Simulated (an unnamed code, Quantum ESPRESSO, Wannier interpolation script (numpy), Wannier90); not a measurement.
# Do two codes agree on the Hall response of SrCd?, part 2 of 2

Aim: run one cell of SrCd through two programs and see how far the Hall conductivities agree.

unnamed code, and Quantum ESPRESSO with Wannier90; PBE, plane waves, spinors with spin–orbit coupling; Wannier interpolation.

So far. Step 4 (Interpolation on dense meshes): On the meshes from coarse to fine the spin Hall component z:xy at 100 K reads 78, 74 and 72 (hbar/e) S/cm. The last step changes it by about 2 %, so at the Fermi energy the sum has settled for this model. Step 5 (SCF on spinors, Quantum ESPRESSO): The run, held to time reversal, converged; its Fermi energy lies at 9.26 eV on this program's zero.

### 9. Sums over the zone

Level of this step: Wannier interpolation of PBE plane-wave DFT on spinors with spin-orbit coupling, PseudoDojo norm-conserving fully relativistic potentials; rigid bands, intrinsic parts (Wannier interpolation script (numpy)).

The same sums are made on Wannier90's model.

A script takes Wannier90's subspace and gauge as they are, with no iterations of its own, and reads the exact spin matrices. Pairs of states closer than 0.02 eV are damped in the spin and orbital sums (the key broadening serves the optics alone). Meshes are rounded to multiples of the Wannier mesh, and the results are averaged over the point group, which imposes its zeros and equalities. 

berry.in reads:

```
seed = w
model = wannier90
reduce_mesh = true
fermi_energy = 9.25636
temperature = 100
threads = 2
electrons = 14
meshes = 24 24 24  52 52 52  80 80 80
outer_window = 0.17 35.85
frozen_window = 0.17 12.26
broadening = 0.2
```

Run with:

```
> python berry.py berry.in
```

What it wrote:

```text
Wannier interpolation of Berry-phase quantities

 bands 74, functions 36, k-points 64 (4 4 4), neighbours 6
 states in the outer window: 66 to 72; frozen: 16 to 20
 subspace: Omega_I = 41.6118 A^2 [...]; least singular value of the projections 2.04e-02; [...]; share on the trial orbitals 0.9248
 total spread 51.8687 A^2
   n      centre (A)                     spread (A^2)
   1    0.9213    2.0015    2.0020     1.8376
   2    3.0812    2.0010    2.0018     1.8429
   3    2.0017    2.0012    3.0794     1.8542
   4    2.0016    2.0015    3.0801     1.8488
   5    3.0796    2.0016    2.0021     1.8517
   6    0.9221    2.0019    2.0019     1.8469
[...]
sums are averaged over 96 operations of the point group (48 with time reversal)
 Fermi level of the model for 14 electrons at 100 K: 9.3239 eV (+68 meV from the typed one)
 model ready after 5 s

 anomalous Hall conductivity at the Fermi level (S/cm)
   mesh            T = 0: yz          zx          xy    |  T: yz          zx          xy       seconds   points summed
   24   24   24          0.0         0.0         0.0  |         0.0         0.0         0.0      16.1     13824
   52   52   52          0.0         0.0         0.0  |         0.0         0.0         0.0       6.4      5376
   80   80   80          0.0         0.0         0.0  |         0.0         0.0         0.0      21.3     18304
 mesh 24 24 24: spin Hall z:xy x:yz y:zx      76.5      76.5      76.5; orbital    1442.2    1442.2    1442.2; Nernst   0.000   0.000   0.000
 mesh 52 52 52: spin Hall z:xy x:yz y:zx      69.5      69.5      69.5; orbital    1451.8    1451.8    1451.8; Nernst   0.000   0.000   0.000
 mesh 80 80 80: spin Hall z:xy x:yz y:zx      69.2      69.2      69.2; orbital    1446.8    1446.8    1446.8; Nernst   0.000   0.000   0.000
 largest part removed by the averaging on the shifted mesh 24 24 24 (noise of model and mesh): ahc 1, shc 17, ohc 17

 at the Fermi level, T = 100 K: states below 13.998, density of states 1.402 /eV a cell
[...]
plasma energies xx yy zz (eV):    4.683    4.683    4.683
[...]
spin Hall conductivity ((hbar/e) S/cm); rows current, columns field
   x         0.0        0.0        0.0
             0.0        0.0       69.2
             0.0      -69.2        0.0
   y         0.0        0.0      -69.2
             0.0        0.0        0.0
            69.2        0.0        0.0
   z         0.0       69.2        0.0
           -69.2        0.0        0.0
             0.0        0.0        0.0
 orbital (atom-centred) Hall conductivity ((hbar/e) S/cm); rows current, columns field
   x         0.0        0.0        0.0
             0.0        0.0     1446.8
             0.0    -1446.8        0.0
   y         0.0        0.0    -1446.8
             0.0        0.0        0.0
          1446.8        0.0        0.0
   z         0.0     1446.8        0.0
         -1446.8        0.0        0.0
             0.0        0.0        0.0
[...]
done after 49 s
```

Run time: 49 s. Hardware: 2 threads of Arm Neoverse V2, shared host; peak memory 0.36 GiB.

Counting electrons on the dense mesh moves the Fermi energy by +68 meV from the typed one; the mesh and smearing of the self-consistent run and the miss of the model all enter. All sums of the script use the moved value.

The model follows the run's bands within 1.5 eV of the Fermi energy to 24 meV r.m.s. and 69 meV at worst, inside the 50 and 400 meV that were set as limits.

On the meshes from coarse to fine the spin Hall component z:xy at 100 K reads 76, 70 and 69 (hbar/e) S/cm. The last step changes it by under 1 %.

### 10. The two chains compared

Potentials: PAW in the unnamed code, norm-conserving in Quantum ESPRESSO. Cutoffs 549.67 and 1415 eV, self-consistent meshes 5×5×5 and 5×5×5, smearing 0.05 and 0.05 eV.

```csv
quantity,unnamed code,Quantum ESPRESSO
spin Hall conductivity ((hbar/e) S/cm),72,69
"miss along the path near the Fermi energy, r.m.s. (eV)",0.02384,0.024
```

The runs together, line z:xy. The spin Hall conductivity, z:xy by shift of the Fermi energy, zero at the neutral filling; values in (hbar/e) S/cm:

```csv
shift of the Fermi energy (eV),unnamed code,Quantum ESPRESSO
-1.4,11.3,11.8
-1.2,14.1,14.3
-1.0,21.4,22.1
-0.8,55,53.1
-0.6,-13.4,-13.2
-0.4,-5.8,-5.8
-0.2,2.3,3.6
0.0,72.5,69.2
0.2,152,161
0.4,161,176
0.6,165,190
0.8,171,212
1.0,63.1,17.1
1.2,-73.1,-96.7
1.4,-28.1,-26.0
```

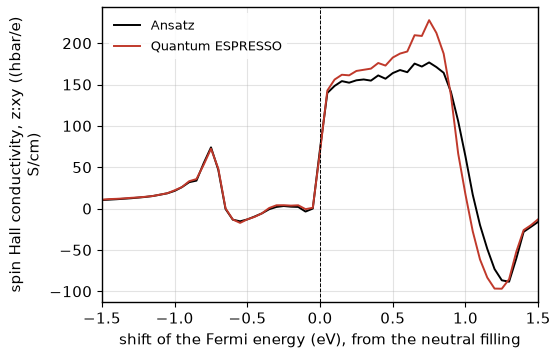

Spin Hall conductivity, z:xy against shift of the Fermi energy.

### 11. A check by hand

The volume an atom is 32.07 Å³, and its cube root, d = 3.18 Å, serves as a length scale. One conductance quantum over that length gives (e²/h)/d = 3.874×10⁻⁵ S / 3.18×10⁻⁸ cm = 1218 S/cm. The computed 69 (ħ/e) × S/cm is 0.06 of that. For a sample with a resistivity of 50 μΩ cm (σ = 2×10⁴ S/cm, a value assumed for the example) the spin Hall angle, θ = (2e/ħ) σ_s/σ, would be 2 × 69/20000 = 0.69 %; authors who leave out the factor 2 quote half of that.

### 12. What came out

```yaml
spin_hall_conductivity_dft: 72 (hbar/e) S/cm
spin_hall_conductivity_quantum_espresso: 69 (hbar/e) S/cm
```

The spin Hall conductivities, 72 and 69, differ by 4.2 % of the larger. Over the scan the two curves (z:xy) lie furthest apart at a shift of 0.75 eV (177 against 228), which is 22 % of the larger curve's peak. Both models are summed by one script on like meshes, so this tests the states and the Wannier functions, not the sum. The spin operators differ too: projected for the unnamed code, exact for Quantum ESPRESSO. postw90, at 0 K, on coarse meshes and at the typed Fermi energy (-68 meV from the one used above), gives a spin Hall component z:xy of 501 on 12×12×12; sums at 0 K on such meshes scatter, so these are rough checks. The orbital Hall values in the logs, 1649 and 1447, use the same shells but different trial orbitals. Only the intrinsic part is computed; wherever there are carriers, scattering adds side-jump and skew parts of either sign.

[Logs and program files are shortened in this print: banners, set-up blocks, solver, clock and traceback lines can be left out without a mark of their own.]

[Logs are printed without paths, hosts, clocks, repeated set-up lines and the standing remarks that a program may print on its own settings, such as how far it seeks lower states.]

[Hosts, paths, dates, database ids (printed as entryN), source tags and the programs' standing remarks are cut or masked in the printed files.]

[Where a cell is said to come from a database of computed structures, the database is the Materials Project.]

[Lattice constants of own cells that a recipe calls measured were typed without a cited source.]

[This study's Quantum ESPRESSO runs used version 7.5.]
